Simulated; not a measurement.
# CaAs2Pd2 (I4/mmm): electron–phonon coupling and resistivity

Wanted: the electron–phonon coupling λ, α²F(ω) and the phonon-limited resistivity of CaAs2Pd2 (I4/mmm), on meshes from cheap to dear.

Main program and level: unnamed code; DFT PBEsol, scalar-relativistic, plane waves, PAW.

**What experiment says.**

For CaPd2As2 (PdAs flux-grown single crystal), “Superconducting and Normal State Properties of APd2As2 (A = Ca, Sr, Ba) Single Crystals” (2013, arxiv:1304.7148) gives, by low-temperature heat capacity: Sommerfeld coefficient γ (normal-state gamma per mol formula unit) 6.52 ± 0.02 mJ/(mol K²).

Report form: the programs' logs are mostly left out.

### 1. The structure

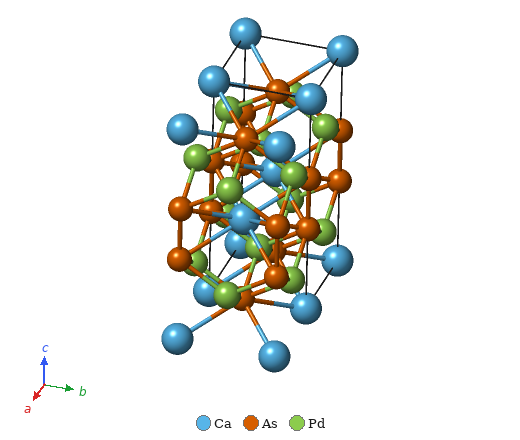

The cell as given, slightly off an axis (calcium blue, arsenic orange, palladium green). 2×1×1 cells are drawn. This picture shows the conventional cell, with its axes. Some periodic images of atoms are drawn too.

As a file:

```cif
data_structure
_symmetry_space_group_name_H-M 'I4/mmm'
_symmetry_Int_Tables_number 139
_cell_length_a 4.3098
_cell_length_b 4.3098
_cell_length_c 10.2267
_cell_angle_alpha 90.000
_cell_angle_beta 90.000
_cell_angle_gamma 90.000
_cell_volume 189.95
loop_
_atom_site_label
_atom_site_type_symbol
_atom_site_symmetry_multiplicity
_atom_site_Wyckoff_symbol
_atom_site_fract_x
_atom_site_fract_y
_atom_site_fract_z
_atom_site_occupancy
Ca1 Ca 2 a 0.00000 0.00000 0.00000 1
As1 As 4 e 0.00000 0.00000 0.37975 1
Pd1 Pd 4 d 0.00000 0.50000 0.25000 1
```

### 2. Relaxing cell and atoms

The structure is brought to rest under this functional.

input.yaml

```yaml
crystal:
  lattice:
    - [-2.1548951894, 2.1548951894, 5.1133625126]
    - [2.1548951894, -2.1548951894, 5.1133625126]
    - [2.1548951894, 2.1548951894, -5.1133625126]
  atoms:
    - { symbol: Ca, position: [0.0, 0.0, 0.0] }
    - { symbol: As, position: [0.37974732, 0.37974732, 0.0] }
    - { symbol: As, position: [0.62025268, 0.62025268, 0.0] }
    - { symbol: Pd, position: [0.75, 0.25, 0.5] }
    - { symbol: Pd, position: [0.25, 0.75, 0.5] }
kpoints:
  mp_grid: { grid: [8, 8, 8] }
hamiltonian:
  xc: pbesol
scf:
  occupations: { method: gaussian, width: 0.1 }
output:
  forces: true
  stress: true
  eigenvalues: true
relax:
  adjacent_minimum: "off"
  f_tol: 0.005
  max_steps: 80
  cell: { stress_tol: 0.05 }
```

Run with:

```sh
$ dft run input.yaml --threads 16 --pin off --max-ram 61440MiB --backend cuda --events-out ev --progress --plain --runs-dir out
```

Wall time 4.5 s (1 × NVIDIA GB200 with 16 threads of Arm Neoverse V2, shared host); peak memory 1.1 GiB; 12 s of CPU time.

The steps of the relaxation:

```tsv
step	energy less that of the first step (eV)	largest force component (eV/Å)	pressure (GPa)	volume (Å³)
1	0.0000	0.2377	-2.74	94.98
2	-0.0224	0.0484	0.58	92.05
3	-0.0235	0.0055	-0.03	92.57
4	-0.0236	0.0029	-0.01	92.57
5	-0.0231	0.0028	-0.01	92.57
```

The log counts 1 steps on a newly chosen plane-wave basis, not all of them marked here; energy and pressure can jump at such steps.

Forces are held to the 16 operations that the run works with; a distortion that breaks them can't arise in this run.

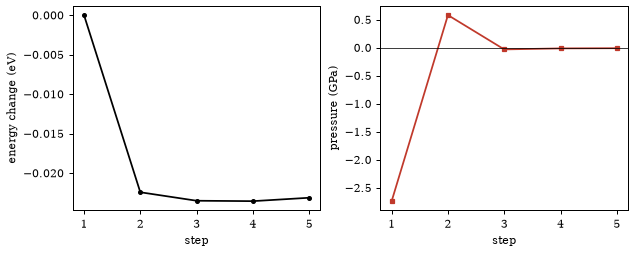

Energy and pressure along the relaxation.

```tsv
conventional cell, symmetrised	before	after	change
a (Å)	4.310	4.278	-0.7 %
b (Å)	4.310	4.278	-0.7 %
c (Å)	10.227	10.114	-1.1 %
volume (Å³/atom)	19.00	18.51	-2.5 %
```

Numbers from this step:

| Property | Result |
| --- | --- |
| pressure | -0.01141 GPa |
| volume per atom | 18.51 Å³/atom |
| metallic on mesh | yes |
| gap on the k-mesh | 0 eV |

The largest force is now 0.0028 eV/Å and the largest stress component 0.035 GPa.

### 3. Tight relaxation

Residual forces and stress shift phonon frequencies, so the cell is relaxed again, with tight thresholds and the mesh and smearing of this input.

input.yaml

```yaml
crystal:
  lattice:
    - [-2.1392009776, 2.1392009776, 5.0572445993]
    - [2.1392009776, -2.1392009776, 5.0572445993]
    - [2.1392009776, 2.1392009776, -5.0572445993]
  atoms:
    - { symbol: Ca, position: [0.0, 0.0, 0.0] }
    - { symbol: As, position: [0.3789675104, 0.3789675104, 0.0] }
    - { symbol: As, position: [0.6210324896, 0.6210324896, 0.0] }
    - { symbol: Pd, position: [0.75, 0.25, 0.5] }
    - { symbol: Pd, position: [0.25, 0.75, 0.5] }
kpoints:
  mp_grid: { grid: [10, 10, 10] }
hamiltonian:
  xc: pbesol
scf:
  occupations: { method: methfessel_paxton, width: 0.2 }
output:
  forces: true
  stress: true
  eigenvalues: true
relax:
  adjacent_minimum: "off"
  f_tol: 0.001
  max_steps: 60
  cell: { stress_tol: 0.01 }
```

The job ended after 4.1 s (1 × NVIDIA GB200 with 16 threads; peak memory 1.1 GiB; 13 s of CPU time).

Step by step:

```tsv
step	energy less that of the first step (eV)	largest force component (eV/Å)	pressure (GPa)	volume (Å³)
1	0.0000	0.0126	0.08	92.57
2	0.0000	0.0046	0.00	92.64
3	0.0000	0.0008	0.00	92.64
4	-0.0001	0.0008	0.00	92.64
```

The log counts 1 steps on a newly chosen plane-wave basis, not all of them marked here; energy and pressure can jump at such steps.

```tsv
conventional cell, symmetrised	before	after	change
a (Å)	4.278	4.277	-0.0 %
b (Å)	4.278	4.277	-0.0 %
c (Å)	10.114	10.128	+0.1 %
volume (Å³/atom)	18.51	18.53	+0.1 %
```

Final coordinates:

```xyz
5
Lattice="-2.1386 2.1386 5.0639 2.1386 -2.1386 5.0639 2.1386 2.1386 -5.0639" Properties=species:S:1:pos:R:3 pbc="T T T"
Ca    0.0000    0.0000    0.0000
As    0.0000    0.0000    3.8379
As    0.0000    0.0000    6.2898
Pd    0.0000    2.1386    2.5319
Pd    2.1386    0.0000    2.5319
```

Numbers from this step:

```yaml
pressure: -2.29e-5 GPa
volume_per_atom: 18.53 Å³/atom
```

The largest force is now 7.7e-4 eV/Å and the largest stress component 0.0016 GPa, small enough for phonons.

### 4. Coupling and resistivity: q 3×3×3, k 9×9×9, scattering 16×16×16

Phonons, couplings and the Boltzmann equation in one run.

input.yaml

```yaml
crystal:
  lattice:
    - [-2.1386245513, 2.1386245513, 5.063853775]
    - [2.1386245513, -2.1386245513, 5.063853775]
    - [2.1386245513, 2.1386245513, -5.063853775]
  atoms:
    - { symbol: Ca, position: [0.0, 0.0, 0.0] }
    - { symbol: As, position: [0.3789511563, 0.3789511563, 0.0] }
    - { symbol: As, position: [0.6210488437, 0.6210488437, 0.0] }
    - { symbol: Pd, position: [0.75, 0.25, 0.5] }
    - { symbol: Pd, position: [0.25, 0.75, 0.5] }
kpoints:
  mp_grid: { grid: [9, 9, 9] }
hamiltonian:
  xc: pbesol
scf:
  occupations: { method: methfessel_paxton, width: 0.2 }
output:
  eigenvalues: true
phonons:
  method: dfpt
  qmesh: [3, 3, 3]
  temperatures: { t_max: 1000, t_step: 50 }
  qpath:
    path:
      - [0.0, 0.0, 0.0]
      - [0.0, 0.0, 0.5]
      - [0.25, 0.25, 0.25]
      - [0.0, 0.5, 0.0]
      - [0.0, 0.0, 0.0]
      - [0.5, 0.5, -0.5]
    npoints: 6
  electrical_resistivity:
    mesh: [16, 16, 16]
    temperatures: [20.0, 50.0, 80.0, 100.0, 150.0, 200.0, 273.0, 300.0, 400.0, 500.0, 600.0, 800.0]
  superconductivity: { mesh: [16, 16, 16] }
```

Run time: 88 s. Hardware: 1 × NVIDIA GB200 with 16 threads; peak memory 6.6 GiB.

Numbers from this step:

* zero-point energy: 0.1235 eV/cell
* share of imaginary modes in the plain interpolation between solved wavevectors: 0
* highest frequency, solved or plainly interpolated: 254 cm⁻¹
* Debye temperature (second moment): 271 K
* resistivity at 300 K: 29.93 μΩ cm, mean of the axes
* coupling constant λ: 0.5388
* density of states at the Fermi level: 0.8951 states/eV a spin and cell
* log mean phonon energy ħω_log: 8.943 meV
* transport coupling constant λ_tr: 0.6445, 0.6445, 0.4658 (xx, yy, zz)
* Drude plasma energy: 4.371, 4.371, 5.871 eV (xx, yy, zz)
* resistivity times mean free path: 17.36, 17.36, 10.43 × 10⁻¹⁶ Ω m² (xx, yy, zz)
* second-moment phonon energy ħω₂: 12.86 meV

Resistivity, by row:

```tsv
T (K)	ρ_xx (μΩ cm)	ρ_yy	ρ_zz	ρ by Ziman's lowest order, mean	ρ by relaxation times, mean	within 2 % of the coarser mesh
20	0.4343	0.4343	0.1815	0.5432	0.3642	no
50	3.704	3.704	1.531	3.524	2.9	no
80	7.753	7.753	3.227	7.002	5.984	no
100	10.53	10.53	4.405	9.356	8.1	no
150	17.36	17.36	7.319	15.16	13.32	no
200	24.01	24.01	10.16	20.85	18.41	no
273	33.54	33.54	14.22	29.05	25.72	no
300	37.04	37.04	15.71	32.06	28.4	no
400	49.98	49.98	21.2	43.23	38.33	no
500	62.95	62.95	26.7	54.45	48.29	no
600	75.99	75.99	32.24	65.79	58.33	no
800	102.4	102.4	43.49	88.97	78.72	no
```

The run reports squared frequencies that differ by up to 34 % between the solve mesh and the fine mesh. By its own test the run is not converged in the mesh. λ = 0.539 and 29.9 μΩ cm at 300 K. The run's own test puts 9 % between its two finest meshes on the component of the resistivity at 300 K that moves most, so it is not converged.

(Part 1 of 2 ends here.)

[Logs are printed without paths, hosts, clocks, repeated set-up lines and the standing remarks that a program may print on its own settings, such as how far it seeks lower states.]

[Hosts, paths, dates, database ids (printed as entryN), source tags and the programs' standing remarks are cut or masked in the printed files.]
